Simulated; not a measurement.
**Nb_Al (0) in a 72-atom cell of AlN (P6_3mc)**

One charge state (0) of a substitutional impurity in AlN (P6_3mc), run in a cell of 72 host atoms with 1 Al taken out and 1 Nb put in.

Method: plane-wave PAW DFT, r2SCAN; relaxation and single points of a defect supercell.

### 1. Starting point

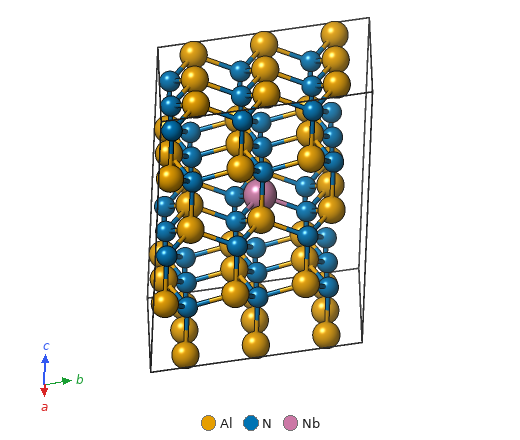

The starting structure, seen slightly off an axis (aluminium orange, nitrogen blue, niobium pink). Some periodic images of atoms are drawn too.

The cell holds 72 atoms: 35 Al, 36 N and 1 Nb. Its edges and angles: a = 9.320 Å, b = 9.320 Å, c = 9.956 Å, α = 90.0°, β = 90.0°, γ = 120.0°. It derives from AlN (space group P6_3mc). Nearest the centre at fractional (0.444, 0.556, 0.500): Nb34 at 0.00 Å, N11 at 1.89 Å, N43 at 1.89 Å, N35 at 1.89 Å, N40 at 1.90 Å, Al9 at 3.07 Å, Al13 at 3.07 Å, Al41 at 3.07 Å.

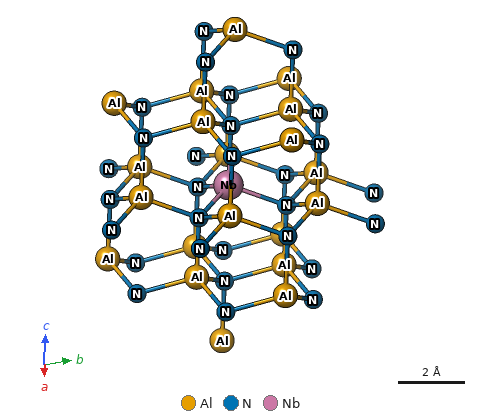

The atoms within 5 Å of the centre.

Structure file:

```xyz
72
Lattice="9.3196 0.0000 0.0000 -4.6598 8.0710 0.0000 0.0000 0.0000 9.9565" Properties=species:S:1:pos:R:3 pbc="T T T"
Al    1.5533    0.8968    2.4852
Al    0.0000    1.7936    4.9743
N     1.5533    0.8968    4.3848
N     0.0000    1.7936    1.8957
Al    1.5533    0.8968    7.4634
Al    0.0000    1.7936    9.9525
N     1.5533    0.8968    9.3631
N     0.0000    1.7936    6.8739
Al    0.0000    3.5871    2.4852
Al   -1.5533    4.4839    4.9743
N     0.0000    3.5871    4.3848
N    -1.5533    4.4839    1.8957
Al    0.0000    3.5871    7.4634
Al   -1.5533    4.4839    9.9525
N     0.0000    3.5871    9.3631
N    -1.5533    4.4839    6.8739
Al   -1.5533    6.2774    2.4852
Al   -3.1065    7.1742    4.9743
N    -1.5533    6.2774    4.3848
N    -3.1065    7.1742    1.8957
Al   -1.5533    6.2774    7.4634
Al   -3.1065    7.1742    9.9525
N    -1.5533    6.2774    9.3631
N    -3.1065    7.1742    6.8739
Al    4.6598    0.8968    2.4852
Al    3.1065    1.7936    4.9743
N     4.6598    0.8968    4.3848
N     3.1065    1.7936    1.8957
Al    4.6598    0.8968    7.4634
Al    3.1065    1.7936    9.9525
N     4.6598    0.8968    9.3631
N     3.1065    1.7936    6.8739
Al    3.1065    3.5871    2.4852
Nb    1.5533    4.4839    4.9743
N     3.1065    3.5871    4.3848
N     1.5533    4.4839    1.8957
Al    3.1065    3.5871    7.4634
Al    1.5533    4.4839    9.9525
N     3.1065    3.5871    9.3631
N     1.5533    4.4839    6.8739
Al    1.5533    6.2774    2.4852
Al    0.0000    7.1742    4.9743
N     1.5533    6.2774    4.3848
N     0.0000    7.1742    1.8957
Al    1.5533    6.2774    7.4634
Al    0.0000    7.1742    9.9525
N     1.5533    6.2774    9.3631
N     0.0000    7.1742    6.8739
Al    7.7663    0.8968    2.4852
Al    6.2130    1.7936    4.9743
N     7.7663    0.8968    4.3848
N     6.2130    1.7936    1.8957
Al    7.7663    0.8968    7.4634
Al    6.2130    1.7936    9.9525
N     7.7663    0.8968    9.3631
N     6.2130    1.7936    6.8739
Al    6.2130    3.5871    2.4852
Al    4.6598    4.4839    4.9743
N     6.2130    3.5871    4.3848
N     4.6598    4.4839    1.8957
Al    6.2130    3.5871    7.4634
Al    4.6598    4.4839    9.9525
N     6.2130    3.5871    9.3631
N     4.6598    4.4839    6.8739
Al    4.6598    6.2774    2.4852
Al    3.1065    7.1742    4.9743
N     4.6598    6.2774    4.3848
N     3.1065    7.1742    1.8957
Al    4.6598    6.2774    7.4634
Al    3.1065    7.1742    9.9525
N     4.6598    6.2774    9.3631
N     3.1065    7.1742    6.8739
```

Screening for the image-charge correction: ε∞ = (4.49, 4.49, 4.72), ε0 = (8.15, 8.15, 9.65), computed on the host (DFPT, PBEsol, on the r2SCAN cell), and a cell off the functional's own equilibrium shifts the ionic part.

The cell's shortest repeat is 9.3 Å.

Spin is on, and the cell's moment is fixed at 2 μB.

### 2. Geometry, r2SCAN

Each atom starts 0.05 Å or so off its site in a random direction: a symmetric start keeps its symmetry, and would miss off-centre moves and Jahn–Teller distortions. Forces are taken at one point at (¼, ¼, ¼). The moment is locked at 2 μB to get this spin state; other moments, where tried, are runs of their own.

q0_M2.relax/input.yaml reads:

```yaml
crystal:
  lattice:
    - [9.31956554, 9.0e-08, 0.0]
    - [-4.65978284, 8.07098046, 0.0]
    - [0.0, 0.0, 9.95647772]
  atoms:
    - { symbol: Al, position: [0.22222222, 0.11111111, 0.24960167] }
    - { symbol: Al, position: [0.11111111, 0.22222222, 0.49960167] }
    - { symbol: "N", position: [0.22222222, 0.11111111, 0.44039833] }
    - { symbol: "N", position: [0.11111111, 0.22222222, 0.19039833] }
    - { symbol: Al, position: [0.22222222, 0.11111111, 0.74960167] }
    - { symbol: Al, position: [0.11111111, 0.22222222, 0.99960167] }
    - { symbol: "N", position: [0.22222222, 0.11111111, 0.94039833] }
    - { symbol: "N", position: [0.11111111, 0.22222222, 0.69039833] }
    - { symbol: Al, position: [0.22222222, 0.44444444, 0.24960167] }
    - { symbol: Al, position: [0.11111111, 0.55555556, 0.49960167] }
    - { symbol: "N", position: [0.22222222, 0.44444444, 0.44039833] }
    - { symbol: "N", position: [0.11111111, 0.55555556, 0.19039833] }
    - { symbol: Al, position: [0.22222222, 0.44444444, 0.74960167] }
    - { symbol: Al, position: [0.11111111, 0.55555556, 0.99960167] }
    - { symbol: "N", position: [0.22222222, 0.44444444, 0.94039833] }
    - { symbol: "N", position: [0.11111111, 0.55555556, 0.69039833] }
    - { symbol: Al, position: [0.22222222, 0.77777778, 0.24960167] }
    - { symbol: Al, position: [0.11111111, 0.88888889, 0.49960167] }
    - { symbol: "N", position: [0.22222222, 0.77777778, 0.44039833] }
    - { symbol: "N", position: [0.11111111, 0.88888889, 0.19039833] }
    - { symbol: Al, position: [0.22222222, 0.77777778, 0.74960167] }
    - { symbol: Al, position: [0.11111111, 0.88888889, 0.99960167] }
    - { symbol: "N", position: [0.22222222, 0.77777778, 0.94039833] }
    - { symbol: "N", position: [0.11111111, 0.88888889, 0.69039833] }
    - { symbol: Al, position: [0.55555556, 0.11111111, 0.24960167] }
    - { symbol: Al, position: [0.44444444, 0.22222222, 0.49960167] }
    - { symbol: "N", position: [0.55555556, 0.11111111, 0.44039833] }
    - { symbol: "N", position: [0.44444444, 0.22222222, 0.19039833] }
    - { symbol: Al, position: [0.55555556, 0.11111111, 0.74960167] }
    - { symbol: Al, position: [0.44444444, 0.22222222, 0.99960167] }
    - { symbol: "N", position: [0.55555556, 0.11111111, 0.94039833] }
    - { symbol: "N", position: [0.44444444, 0.22222222, 0.69039833] }
    - { symbol: Al, position: [0.55555556, 0.44444444, 0.24960167] }
    - { symbol: Nb, position: [0.44444444, 0.55555556, 0.49960167], spin: 2.0 }
    - { symbol: "N", position: [0.55555556, 0.44444444, 0.44039833] }
    - { symbol: "N", position: [0.44444444, 0.55555556, 0.19039833] }
    - { symbol: Al, position: [0.55555556, 0.44444444, 0.74960167] }
    - { symbol: Al, position: [0.44444444, 0.55555556, 0.99960167] }
    - { symbol: "N", position: [0.55555556, 0.44444444, 0.94039833] }
    - { symbol: "N", position: [0.44444444, 0.55555556, 0.69039833] }
    - { symbol: Al, position: [0.55555556, 0.77777778, 0.24960167] }
    - { symbol: Al, position: [0.44444444, 0.88888889, 0.49960167] }
    - { symbol: "N", position: [0.55555556, 0.77777778, 0.44039833] }
    - { symbol: "N", position: [0.44444444, 0.88888889, 0.19039833] }
    - { symbol: Al, position: [0.55555556, 0.77777778, 0.74960167] }
    - { symbol: Al, position: [0.44444444, 0.88888889, 0.99960167] }
    - { symbol: "N", position: [0.55555556, 0.77777778, 0.94039833] }
    - { symbol: "N", position: [0.44444444, 0.88888889, 0.69039833] }
    - { symbol: Al, position: [0.88888889, 0.11111111, 0.24960167] }
    - { symbol: Al, position: [0.77777778, 0.22222222, 0.49960167] }
    - { symbol: "N", position: [0.88888889, 0.11111111, 0.44039833] }
    - { symbol: "N", position: [0.77777778, 0.22222222, 0.19039833] }
    - { symbol: Al, position: [0.88888889, 0.11111111, 0.74960167] }
    - { symbol: Al, position: [0.77777778, 0.22222222, 0.99960167] }
    - { symbol: "N", position: [0.88888889, 0.11111111, 0.94039833] }
    - { symbol: "N", position: [0.77777778, 0.22222222, 0.69039833] }
    - { symbol: Al, position: [0.88888889, 0.44444444, 0.24960167] }
    - { symbol: Al, position: [0.77777778, 0.55555556, 0.49960167] }
    - { symbol: "N", position: [0.88888889, 0.44444444, 0.44039833] }
    - { symbol: "N", position: [0.77777778, 0.55555556, 0.19039833] }
    - { symbol: Al, position: [0.88888889, 0.44444444, 0.74960167] }
    - { symbol: Al, position: [0.77777778, 0.55555556, 0.99960167] }
    - { symbol: "N", position: [0.88888889, 0.44444444, 0.94039833] }
    - { symbol: "N", position: [0.77777778, 0.55555556, 0.69039833] }
    - { symbol: Al, position: [0.88888889, 0.77777778, 0.24960167] }
    - { symbol: Al, position: [0.77777778, 0.88888889, 0.49960167] }
    - { symbol: "N", position: [0.88888889, 0.77777778, 0.44039833] }
    - { symbol: "N", position: [0.77777778, 0.88888889, 0.19039833] }
    - { symbol: Al, position: [0.88888889, 0.77777778, 0.74960167] }
    - { symbol: Al, position: [0.77777778, 0.88888889, 0.99960167] }
    - { symbol: "N", position: [0.88888889, 0.77777778, 0.94039833] }
    - { symbol: "N", position: [0.77777778, 0.88888889, 0.69039833] }
  host:
    repeats: [3, 3, 2]
    atoms:
      - { symbol: Al, position: [0.66666667, 0.33333333, 0.49920333] }
      - { symbol: Al, position: [0.33333333, 0.66666667, 0.99920333] }
      - { symbol: "N", position: [0.66666667, 0.33333333, 0.88079667] }
      - { symbol: "N", position: [0.33333333, 0.66666667, 0.38079667] }
basis:
  ecutwfc: 500
  xc_grid: 2
hamiltonian:
  xc: r2scan
  pseudopotentials: { kind: paw, paw: { folder: soft_1 } }
kpoints:
  mp_grid: { grid: [1, 1, 1], shift: [0.25, 0.25, 0.25] }
magnetization:
  spin_polarized: true
  initial_magnetization: 2
  spin_locking: { lock_magnetization: hard }
scf:
  occupations: { method: fixed }
  max_iter: 60
output:
  forces: true
  charged_corrections:
    epsilon: [4.49, 4.49, 4.72]
    static_epsilon: [8.15, 8.15, 9.65]
    defect_position: [0.444444, 0.555556, 0.499602]
relax:
  f_tol: 0.02
  max_steps: 80
  random_displacement: { amplitude: 0.05, seed: 2959 }
checkpoint:
  write: "../q0_M2.relax.run"
  compress: false
  write_wavefunctions: true
  write_every: 100000
```

Started as:

```bash
$ dft run input.yaml --threads 4 --pin off --max-ram 15073MiB --backend cpu --events-out ev --progress --plain --runs-dir out
```

Numbers of over 12 decimals in the logs are rounded to 6 here.

The log of the run:

```text
[... repeated set-up lines and file paths are left out, and long positions are rounded to six places ...]
Warning: This run holds its total moment fixed (magnetization.spin_locking.lock_magnetization: hard) and mixes its density by anderson or broyden (scf.mixing.algorithm, typed or taken by auto). [...]
Engine: dft, x86_64-unknown-linux-gnu
Pseudopotentials: kind: paw
Pseudopotential: Al, paw, valence charge 3, recommended cutoff 500 eV (meta_gga), soft_1/Al.paw
Pseudopotential: N, paw, valence charge 5, recommended cutoff 500 eV (meta_gga), soft_1/N.paw
Pseudopotential: Nb, paw, valence charge 13, recommended cutoff 500 eV (meta_gga), soft_1/Nb.paw
Functional definition: r2SCAN
  parameter k0 = 0.174
  parameter k1 = 0.065
  parameter a1 = 4.9479
  exchange = r2scan_x(k0 = k0, k1 = k1, a1 = a1)
  correlation = r2scan_c
Crystal: 72 atoms, lattice volume = 748.907 Å³
Basis set: ecut = 500 eV, 18913 PW (Γ), exchange–correlation on 144×144×150 points (8 copies of the dense FFT grid, shifted against one another)
Bands: 222, of which v1, the nominal top of the filled ones, is band 149 counted from 1 (148 counted from 0)
Symmetry: 1 space group operations
k-points: 1
Non-local potential: Al, projectors of the file, l = 0: 2, l = 1: 2, l = 2: 1
Non-local potential: N, projectors of the file, l = 0: 2, l = 1: 2, l = 2: 1
Non-local potential: Nb, projectors of the file, l = 0: 3, l = 1: 2, l = 2: 2, l = 3: 1
PAW form: soft (Blöchl's): semilocal exchange-correlation on the pseudo side does not see the compensation charge
PAW frozen core: Al, regenerated for the run's functional (the file was generated under x = pbe(κ = 0.804, μ = 0.219515), c = pbe(β = 0.066725))
PAW frozen core: N, regenerated for the run's functional (the file was generated under x = pbe(κ = 0.804, μ = 0.219515), c = pbe(β = 0.066725))
PAW frozen core: Nb, regenerated for the run's functional (the file was generated under x = pbe(κ = 0.804, μ = 0.219515), c = pbe(β = 0.066725))
PAW one-centre angular grid: Al, 302 points (default); XC on 160 Gauss nodes
PAW one-centre angular grid: N, 302 points (default); XC on 160 Gauss nodes
PAW one-centre angular grid: Nb, 590 points (default); XC on 160 Gauss nodes
Initial density: superposition of atomic densities (chi_scale 0.1, normalization cell, long waves kept (reshape's long-wave potential 0.27 eV rms))
Starting moments: Σ|m| = 2 μB on 1 of 72 sites
Initial wavefunctions: pseudopotential atomic-orbital guess
Functional: x = r2scan, c = r2scan; τ floored in thin density (d = 2e-4 eV/Å³)
SCF iter   1: F=—  HF=-37478.158270 eV  |F-HF|=—  |Δ(HF+E_count)|=         —  Δρ=6.77e-2 (↑6.75e-2 ↓6.77e-2)  dr2=1.69e2  dr2_τ=4.95e0  dr2_m=4.68e-1  M=2.000 μB ∫|m|=2.088 μB  β_m=1.20  ethr=3.10e-3  ⟨swp⟩=4.0  Hψ=1434  notcnv=0  defer=137
preconditioner: auto → Resta (q_TF=auto, 2.340 Å⁻¹)  ε∞=3.4  [insulator: Δε(μ)=0.885 eV  Ē_g=15.006 eV  n_scr=162 (ndim 8)  ℏωp=23.1 eV  f_vac=0.000  ε∞_Penn≈3.4]
spin=Collinear: Resta preconditioning applied to the charge; magnetization (m = ρ↑ − ρ↓) channel mixes plain (no charge-response kernel on spin).
SCF iter   2: F=—  HF=-37445.415830 eV  |F-HF|=—  |Δ(HF+E_count)|=    3.27e1  Δρ=3.52e-2 (↑3.52e-2 ↓3.51e-2)  dr2=4.73e1  dr2_τ=3.76e-1  dr2_m=1.49e-3  M=2.000 μB ∫|m|=2.121 μB  β_m=1.20  ethr=3.10e-3  ⟨swp⟩=3.0  Hψ=775  notcnv=0  defer=139  κ⁻¹=1.0e0(r=1)
SCF iter   3: F=—  HF=-37440.486707 eV  |F-HF|=—  |Δ(HF+E_count)|=    4.93e0  Δρ=1.76e-2 (↑1.75e-2 ↓1.76e-2)  dr2=5.97e0  dr2_τ=6.25e-2  dr2_m=5.03e-3  M=2.000 μB ∫|m|=2.122 μB  β_m=1.20  ethr=3.10e-3  ⟨swp⟩=3.0  Hψ=617  notcnv=0  defer=139  κ⁻¹=6.6e-2(r=2)
SCF iter   4: F=—  HF=-37441.152992 eV  |F-HF|=—  |Δ(HF+E_count)|=   6.66e-1  Δρ=1.18e-2 (↑1.18e-2 ↓1.17e-2)  dr2=2.04e0  dr2_τ=3.06e-2  dr2_m=4.89e-4  M=2.000 μB ∫|m|=2.126 μB  β_m=1.20  ethr=2.00e-3  ⟨swp⟩=2.0  Hψ=474  notcnv=0  defer=137  κ⁻¹=6.6e-3(r=3)
[...]
relax step   8: F+E_penalty+E_count = -37445.39458690 eV  Δ(F+E_penalty+E_count) = +7.222e-4 eV  max|allowed force component| = 5.551e-2 eV/Å  Δτ_max = 0.0036 Å  (7 SCF iters, rejected (line search))
relax step   9: F+E_penalty+E_count = -37445.39539522 eV  Δ(F+E_penalty+E_count) = -8.608e-5 eV  max|allowed force component| = 1.826e-3 eV/Å  Δτ_max = 0.0018 Å  (7 SCF iters, accepted)
NSCF: frozen V_eff on 1 k-points
[...]
SCF 10 converged in 2 iterations: F = -37445.395395 eV  dr2 = 9.81e-9
NSCF: frozen V_eff on 1 k-points
[...]
SCF converged after 2 iterations
Stability not checked: this state was not tested for a lower state beside it, because the mixer in use, unlike msr1, does not test its closes by its own steps (another_mixer; see scf.mixing.algorithm and scf.lower_state_search)
Magnetization: 2.0000 μB (150.0000 up, 148.0000 down)
Absolute magnetization: 2.1312 μB (∫|ρ↑−ρ↓|, with the PAW one-centre terms)
Spin contamination: 0.0082 ħ² per cell (⟨S²⟩ above its minimum at these occupations)
Per-site moments (μB) at R_I (Å): [(0.000104885, 0.776391), (0.0019827, 0.764567), (0.000143556, 0.781308), [... 69 left out ...]
Free energy (F): -37445.395395 eV
Harris-Foulkes:  -37445.395395 eV  (|F-HF|=1.29e-8)
Internal energy: -37445.395395 eV  (E = F + TS)
E sigma→0 (E₀):  -37445.395395 eV
Fermi energy:    10.391418 (↑ 10.391418, ↓ 6.931650) eV
--- Per-component energies (eV) ---
  E_band       = 284.596032
  E_kinetic    = 6040.578533
  E_local      = -8864.562599  (includes V_loc(G=0)·N_el)
  E_nonlocal   = 1659.799229
  E_hartree    = 3326.613390
  E_xc         = -3594.320655
  E_vxc        = -4438.589071  (∫ρ·V_xc dr)
  E_paw        = -24406.034903  (= ΣΔE_a)
  E_vpaw       = -1004.861679  (= ΣTr[D̂ρ^β])
  E_aug_tail   = 0.000392  (compensation charges beyond the density's cutoff)
  E_vtau       = 239.004404  (kinetic-family band-sum trace: ∫τ·v_τ [+ j·A + Jᵃ·Aᵃ] dr)
  E_ewald      = -11604.108236
  E_core_change = -3.360547  (= ΣΔE_core)
  E_smearing   = -0.000000  (= −TS)
  E_closure    = -0.000000  (closes the sum)
  Σ components = -37445.395395   (vs F -37445.395395, Δ=0.00e0)
--- Forces (eV/Å), atoms counted from 1 ---
  atom   1  Al    -0.00016748     0.00035168    -0.00073605
  atom   2  Al     0.00078773     0.00069705     0.00073884
  [... 6 atoms left out ...]
  atom   9  Al     0.00091423     0.00049002     0.00074114
  [... 1 atom left out ...]
  atom  11  N     -0.00013888    -0.00135674    -0.00009957
  [... 1 atom left out ...]
  atom  13  Al     0.00128094     0.00062754    -0.00002380
  [... 20 atoms left out ...]
  atom  34  Nb    -0.00061984     0.00019257     0.00123480
  atom  35  N     -0.00021090    -0.00078482    -0.00012002
  [... 1 atom left out ...]
  atom  37  Al    -0.00113178     0.00074245    -0.00034754
  [... 2 atoms left out ...]
  atom  40  N     -0.00023841     0.00055014     0.00148497
  atom  41  Al     0.00026006    -0.00088190     0.00067142
  [... 1 atom left out ...]
  atom  43  N      0.00029388    -0.00074360     0.00008254
  [... 1 atom left out ...]
  atom  45  Al     0.00018120    -0.00101539     0.00013830
  [... 27 atoms left out ...]
  max |Σ_I F_I| component: 4.55e-2 eV/Å
--- Band table (eV) ---
  k-point 0 ↑: bands = ["-47.0672", "-22.7744", "-22.7738", "-22.6754", [... 214 left out ...] "18.0343", "18.1058", "18.1356", "18.2560"]
  k-point 0 ↓: bands = ["-46.0253", "-21.7346", "-21.7217", "-21.0740", [... 214 left out ...] "18.0577", "18.1436", "18.1699", "18.2956"]
--- Relaxed structure (9 steps of the walk, 8 accepted, 0 SCFs on fresh bases) ---
  F+E_penalty+E_count = -37445.39539522 eV   max|allowed force component| = 1.826e-3 eV/Å
  atoms:
    - { symbol: Al, position: [0.222028, 0.111465, 0.250249] }
    - { symbol: Al, position: [0.105863, 0.218476, 0.502159] }
    [... 6 atoms left out ...]
    - { symbol: Al, position: [0.214202, 0.440794, 0.246875] }
    [... 1 atom left out ...]
    - { symbol: N, position: [0.195715, 0.431856, 0.435167] }
    [... 1 atom left out ...]
    - { symbol: Al, position: [0.223308, 0.445290, 0.751311] }
    [... 20 atoms left out ...]
    - { symbol: Nb, position: [0.444668, 0.555158, 0.474067] }
    - { symbol: N, position: [0.568390, 0.431317, 0.434945] }
    [... 1 atom left out ...]
    - { symbol: Al, position: [0.554556, 0.445175, 0.751401] }
    [... 2 atoms left out ...]
    - { symbol: N, position: [0.444332, 0.555466, 0.696863] }
    - { symbol: Al, position: [0.558927, 0.785530, 0.246898] }
    [... 1 atom left out ...]
    - { symbol: N, position: [0.567979, 0.804124, 0.435219] }
    [... 1 atom left out ...]
    - { symbol: Al, position: [0.554475, 0.776469, 0.751303] }
    [... 27 atoms left out ...]
```

Elapsed: 1.7 min, on 4 threads of Intel Xeon 6975P-C (Granite Rapids), shared host; peak memory 2.8 GiB; 6.7 min of CPU time.

Step by step:

```
step  energy less that of the first step (eV)  largest force component (eV/Å)
   1                                   0.0000                          7.4486
   2                                  -3.1454                          2.3505
   3                                  -3.9809                          0.3460
   4                                  -4.0283                          0.5093
   5                                  -4.0498                          0.3540
   6                                  -4.0551                          0.2044
   7                                  -4.0572                          0.0239
   8                                  -4.0565                          0.0555
   9                                  -4.0573                          0.0018
```

Relaxation step 8 was tried and not accepted.

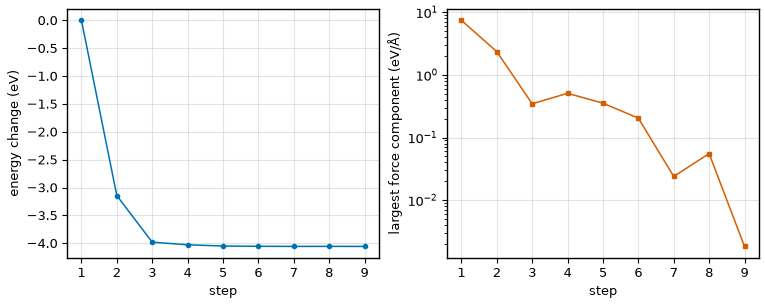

Energy and largest force along the relaxation.

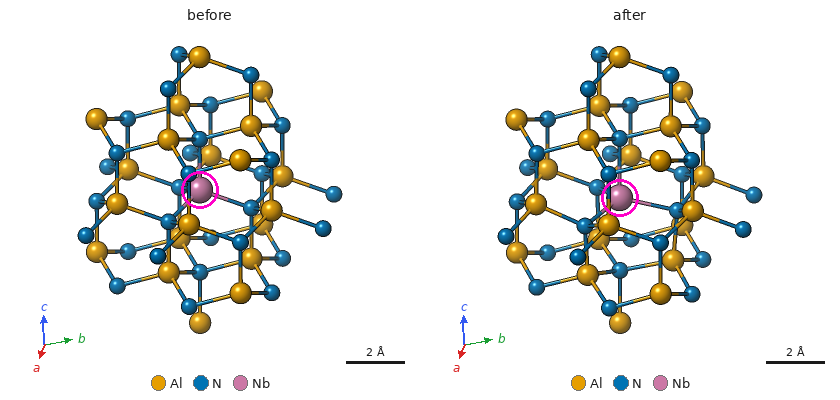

Before and after: the atoms that start within 5 Å of the centre. Nb34, which moves most, is ringed if it is among them.

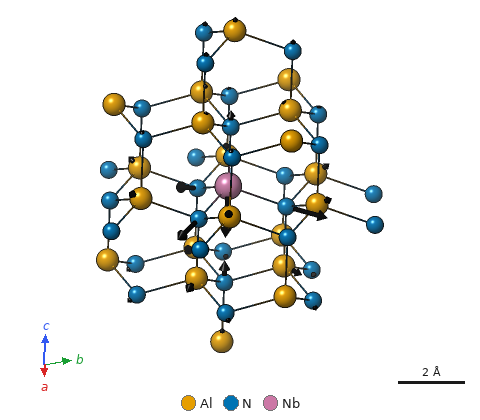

Displacements in the relaxation from the typed sites near the centre, exaggerated, the mean shift taken out; the longest in the cell stands for 0.26 Å.

The atoms that moved most (Å, from the sites as typed, ahead of the random displacement, the mean shift of all atoms taken out):

```
atom      dx      dy      dz  length
Nb34   0.007  -0.004  -0.257   0.258
 N35   0.184  -0.107  -0.058   0.221
 N43  -0.003   0.212  -0.055   0.219
 N11  -0.185  -0.102  -0.055   0.218
 N36   0.004  -0.002   0.097   0.097
Al33   0.056  -0.033  -0.034   0.074
 Al9  -0.054  -0.030  -0.030   0.069
Al41  -0.001   0.062  -0.030   0.069
```

The largest force component ends at 0.0018 eV/Å, within the tolerance of 0.02 eV/Å. The energy fell by 4.06 eV, counted from the randomly displaced start.

Neighbours of Nb34 at the end:

```
atom  distance (Å)
 N35         2.036
 N11         2.046
 N43         2.046
 N40         2.218
 N36         2.724
Al33         2.925
Al41         2.928
 Al9         2.929
```

(Continued in part 2 of 2.)

[Logs are printed without paths, hosts, clocks, repeated set-up lines and the standing remarks that a program may print on its own settings, such as how far it seeks lower states.]

[Hosts, paths, dates, database ids (printed as entryN), source tags and the programs' standing remarks are cut or masked in the printed files.]

[A defect's name tells the site on which it was built; relaxed atoms can leave that site.]

[For some hosts the program warned that the k-mesh of the response run may be too coarse for force constants and the static dielectric constant; such warnings are not shown here.]
